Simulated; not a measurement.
# Ca_C in CaZnC2O6 (R-3), charge −2, part 2 of 2

How does the lattice of CaZnC2O6 (R-3) respond to Ca_C at charge −2, and which states lie at the filling edge? The model is a cell of 80 host atoms with 1 C taken out and 1 Ca put in.

Plane-wave PAW DFT, PBEsol; relaxation and single points of a defect supercell at fixed charge in a uniform background.

So far: The starting structure; Geometry, PBEsol.

**2. Geometry, PBEsol (continued)**

Level of this step: plane-wave PAW DFT, PBEsol; relaxation of all atoms of a defect supercell at fixed charge in a uniform background.

The steps of the relaxation:

| step | energy less that of the first step (eV) | largest force component (eV/Å) |
| --- | --- | --- |
| 1 | 0.0000 | 40.6370 |
| 2 | -18.1838 | 23.5502 |
| 3 | -29.8423 | 15.6237 |
| 4 | -36.3977 | 5.7263 |
| 5 | -39.0110 | 2.0329 |
| 6 | -39.7417 | 1.0621 |
| 7 | -40.3222 | 0.9378 |
| 8 | -40.6942 | 0.8977 |
| 9 | -41.0148 | 0.6608 |
| 10 | -41.2103 | 0.8753 |
| 11 | -41.5311 | 0.4059 |
| 12 | -41.5468 | 0.8045 |
| 13 | -41.6608 | 0.2384 |
| 14 | -41.6681 | 0.0746 |
| 15 | -41.6721 | 0.0311 |
| 16 | -41.6725 | 0.0103 |

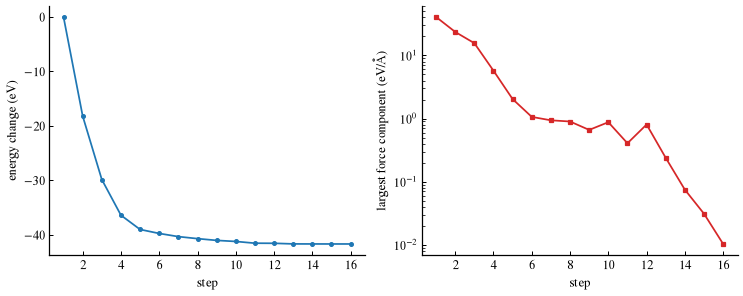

Energy and largest force along the relaxation.

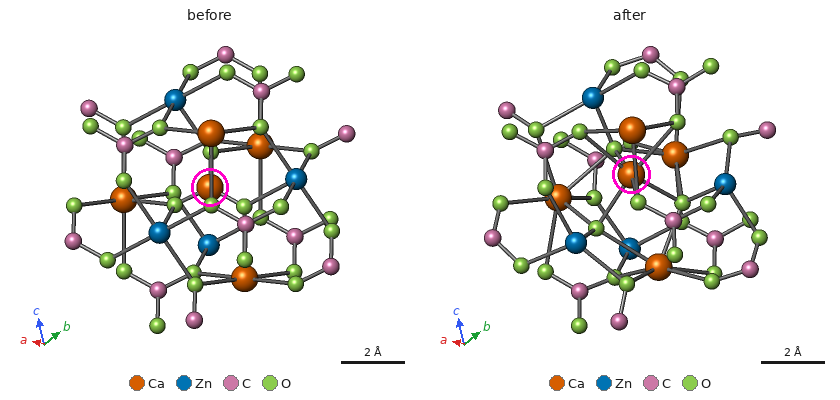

Before and after: the atoms that start within 5 Å of the centre. Ca13, which moves most, is ringed if it is among them.

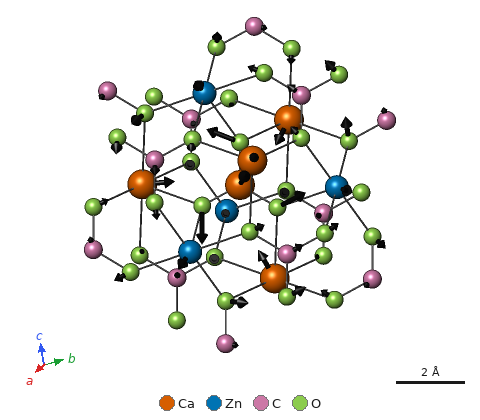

Displacements in the relaxation from the typed sites near the centre, exaggerated, the mean shift taken out; the longest in the cell stands for 0.95 Å.

The atoms that moved most (Å, from the sites as typed, ahead of the random displacement, the mean shift of all atoms taken out):

| atom | dx | dy | dz | length |
| --- | --- | --- | --- | --- |
| Ca13 | 0.000 | 0.000 | 0.947 | 0.947 |
| O6 | 0.391 | -0.507 | -0.350 | 0.729 |
| O57 | 0.244 | 0.592 | -0.350 | 0.729 |
| O35 | -0.634 | -0.085 | -0.349 | 0.729 |
| O5 | 0.333 | 0.119 | 0.337 | 0.488 |
| O37 | -0.063 | -0.348 | 0.336 | 0.488 |
| O56 | -0.270 | 0.228 | 0.335 | 0.487 |
| Ca71 | 0.062 | -0.436 | 0.138 | 0.461 |

The largest force component ends at 0.0103 eV/Å, within the tolerance of 0.02 eV/Å. The energy fell by 41.67 eV, counted from the randomly displaced start.

Neighbours of Ca13 at the end:

| atom | distance (Å) |
| --- | --- |
| O35 | 2.137 |
| O6 | 2.137 |
| O57 | 2.137 |
| O39 | 2.427 |
| O58 | 2.428 |
| O10 | 2.428 |
| Zn2 | 3.018 |
| Zn52 | 3.018 |
| Zn32 | 3.018 |

**3. Levels and charges at this geometry**

The relaxed structure is kept and the sampling changed to a 2×2×2 shifted mesh. This run also reports how far each state near the gap is spread.

The sampling is now a 2×2×2 shifted mesh.

Contents of qm2.point/input.yaml:

```yaml
crystal:
  checkpoint: "../qm2.relax.run"
  host: checkpoint
total_charge: -2
basis:
  ecutwfc: 420
  xc_grid: 2
hamiltonian:
  xc: pbesol
kpoints:
  mp_grid: { grid: [2, 2, 2], shift: [0.5, 0.5, 0.5] }
scf:
  occupations: { method: fermi_dirac, width: 0.01 }
  max_iter: 60
output:
  forces: true
  eigenvalues: true
  charged_corrections:
    epsilon: [3.38, 3.38, 2.61]
    static_epsilon: [10.54, 10.54, 8.61]
    defect_position: [0.378862, 0.378862, 0.878862]
  eigenstates: { localisation: true }
  populations: true
checkpoint:
  read: "../qm2.relax.run"
  write: "../qm2.point.run"
  compress: false
  write_wavefunctions: false
  write_every: 100000
```

The run is started by

```bash
$ dft run input.yaml --threads 4 --pin off --max-ram 7536MiB --backend cpu --events-out ev --progress --plain --runs-dir out
```

Numbers of over 12 decimals in the logs are rounded to 6 here.

Log:

```text
[...]
crystal.checkpoint: the structure is that of <dir>, a `relax` run, at its step 16: its result, under pbesol at a charge of -2 e; 80 atoms read, 0 with a starting moment; crystal.structure_sha256 for this input is
[...]
Crystal: 80 atoms, lattice volume = 851.613 Å³
Basis set: ecut = 420 eV, 16631 PW (Γ), exchange–correlation on 162×162×162 points (8 copies of the dense FFT grid, shifted against one another)
Bands: 348, of which v1, the nominal top of the filled ones, is band 268 counted from 1 (267 counted from 0)
Symmetry: 1 space group operations
[...]
k-points: 4 of 8 (time reversal used)
[...]
Stability of the state it starts from, as read at its close in the unpolarized treatment: not read negative (Ritz values of 1 − χ₀K, real part plus size of imaginary part, from 1.1 to 1.3, by its mixing steps under no symmetry)
[...]
iter 1 solved again at ethr=4.09e-7 eV; its pass at ethr=3.10e-3 eV (dr2=2.19e-3 eV) is discarded
[...]
SCF iter   7: F=-73026.489091 eV  HF=-73026.489091 eV  |F-HF|=2.83e-8  |Δ(HF+E_count)|=   1.08e-7  Δρ=2.38e-6  dr2=3.63e-8  ethr=1.87e-11  ⟨swp⟩=8.0  Hψ=5653  notcnv=0
SCF 1 converged in 7 iterations: F = -73026.489091 eV  dr2 = 3.63e-8
[...]
SCF converged after 7 iterations
Free energy (F): -73026.489091 eV
[...]
Internal energy: -73026.489091 eV  (E = F + TS)
E sigma→0 (E₀):  -73026.489091 eV
Fermi energy:    8.206353 eV
[...]
--- Forces (eV/Å), atoms counted from 1 ---
  atom   1  Ca    -0.00138424    -0.00504816    -0.00384041
  atom   2  Zn     0.00068080    -0.00904524     0.00580571
  [... 3 atoms left out ...]
  atom   6  O     -0.01718576     0.01422081     0.00289982
  [... 3 atoms left out ...]
  atom  10  O     -0.00676439    -0.00689467    -0.00699053
  [... 2 atoms left out ...]
  atom  13  Ca     0.00140043    -0.00011133    -0.03635948
  [... 7 atoms left out ...]
  atom  21  Ca    -0.00535924     0.00023435     0.00179497
  [... 13 atoms left out ...]
  atom  35  O      0.02133263     0.00692018     0.00217531
  [... 3 atoms left out ...]
  atom  39  O     -0.00288726     0.00944136    -0.00637840
  [... 1 atom left out ...]
  atom  41  Ca     0.00322493    -0.00421451     0.00160781
  [... 15 atoms left out ...]
  atom  57  O     -0.00512456    -0.02263750     0.00281850
  atom  58  O      0.00937877    -0.00301708    -0.00748706
  [... 12 atoms left out ...]
  atom  71  Ca     0.00262965     0.00608944     0.00131335
  [... 9 atoms left out ...]
  max |Σ_I F_I| component: 8.09e-5 eV/Å
[...]
F Makov-Payne    = n/a  (the rows are of the electrons' constant alone; dft place-levels tells what screens the charge)
[...]
--- Band table (eV) ---
[...]
[... further k-points left out ...]
--- Löwdin populations: 80 sites ---
  site symbol       q [e]
     0     Ca      8.3040
     1     Zn     10.5466
  [... 3 atoms left out ...]
     5      O      7.2901
  [... 3 atoms left out ...]
     9      O      6.6612
  [... 2 atoms left out ...]
    12     Ca      8.3254
  [... 7 atoms left out ...]
    20     Ca      8.3081
  [... 13 atoms left out ...]
    34      O      7.2901
  [... 3 atoms left out ...]
    38      O      6.6613
  [... 1 atom left out ...]
    40     Ca      8.3081
  [... 15 atoms left out ...]
    56      O      7.2901
    57      O      6.6612
  [... 12 atoms left out ...]
    70     Ca      8.3081
  [... 9 atoms left out ...]
  spilling = 0.011371 (of n_electrons = 536.000000)
```

The job ended after 2.2 min (4 threads of Arm Neoverse V1, shared host; peak memory 5.1 GiB).

Under PBEsol at a 2×2×2 shifted mesh the largest force component on this structure is 0.04 eV/Å.

From eigenstates.tsv, first k-point; energies on the run's zero. The participation number counts the atoms that a state is spread over, of 80; bands count from 0.

| spin | band | energy (eV) | occupation | participation | largest share on | share |
| --- | --- | --- | --- | --- | --- | --- |
| both | 262 | 6.030 | 2.00 | 6.3 | O6 | 0.24 |
| both | 263 | 6.032 | 2.00 | 10.5 | O35 | 0.19 |
| both | 264 | 6.034 | 2.00 | 10.5 | O57 | 0.18 |
| both | 265 | 6.256 | 2.00 | 6.9 | O35 | 0.21 |
| both | 266 | 6.496 | 2.00 | 6.0 | O35 | 0.30 |
| both | 267 | 6.497 | 2.00 | 6.0 | O57 | 0.28 |
| both | 268 | 9.809 | 0.00 | 48.7 | Zn62 | 0.05 |
| both | 269 | 10.065 | 0.00 | 53.0 | Zn62 | 0.05 |
| both | 270 | 10.603 | 0.00 | 47.5 | C63 | 0.04 |
| both | 271 | 10.707 | 0.00 | 16.1 | C14 | 0.18 |
| both | 272 | 10.765 | 0.00 | 20.5 | C3 | 0.12 |

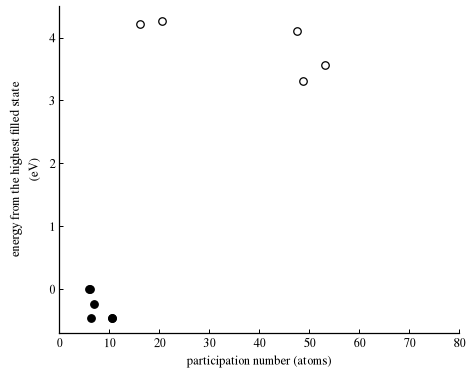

States next to the filling edge at the first k-point: energy against spread. Filled marks are occupied, open marks empty.

Under PBEsol at the first k-point of a 2×2×2 shifted mesh, the highest filled state is spread over 6 of 80 atoms, and the lowest empty one, 3.31 eV above it, is spread over 49 of 80 atoms.

Valence electrons by atom (Löwdin), nearest atoms first, with the excess over far atoms of the same element, which can also hold differences between inequivalent host sites (the log counts sites from 0):

| atom | distance from the centre (Å) | electrons | excess |
| --- | --- | --- | --- |
| Ca13 | 0.95 | 8.325 | 0.020 |
| O6 | 1.72 | 7.290 | 0.635 |
| O35 | 1.72 | 7.290 | 0.635 |
| O57 | 1.72 | 7.290 | 0.635 |
| Ca21 | 2.68 | 8.308 | 0.003 |
| Ca41 | 2.68 | 8.308 | 0.003 |
| Ca71 | 2.69 | 8.308 | 0.003 |
| O39 | 3.14 | 6.661 | 0.006 |

**4. What came out**

| Quantity | Value |
| --- | --- |
| charge | −2 |
| total moment | none, the run has no spin polarisation |
| energy gained in the first finished relaxation of this state as set up | 41.67 eV, from the randomly displaced start |
| largest displacement from the ideal sites | 0.95 Å |
| neighbours of Ca13 | O 2.14, O 2.14, O 2.14, O 2.43, O 2.43, O 2.43 Å |
| move of Ca13 off its site | 0.95 Å |
| highest filled state at the first k-point | spread over 6 of 80 atoms |
| lowest empty state at the first k-point | 3.31 eV above it, spread over 49 of 80 atoms |

At charge −2 the cell relaxes by 41.67 eV from its start (a figure that depends in part on that start) in its first finished relaxation; after the last one (PBEsol) atoms stand up to 0.95 Å from the ideal sites; at the first k-point the highest filled state is spread over 6 of 80 atoms and the lowest empty one lies 3.31 eV above it. The energy fell by 41.672 eV from the randomly displaced start; against the sites as typed, Ca13 ends farthest off, by 0.95 Å, once the mean shift is taken out. Ca13 ends 0.95 Å from where it was put, so the defect's name tells the start alone. What this leaves open: PBEsol makes the gap too small and tends to spread out bound carriers.

[Logs are printed without paths, hosts, clocks, repeated set-up lines and the standing remarks that a program may print on its own settings, such as how far it seeks lower states.]

[Hosts, paths, dates, database ids (printed as entryN), source tags and the programs' standing remarks are cut or masked in the printed files.]

[A defect's name tells the site on which it was built; relaxed atoms can leave that site.]

[For some hosts the program warned that the k-mesh of the response run may be too coarse for force constants and the static dielectric constant; such warnings are not shown here.]
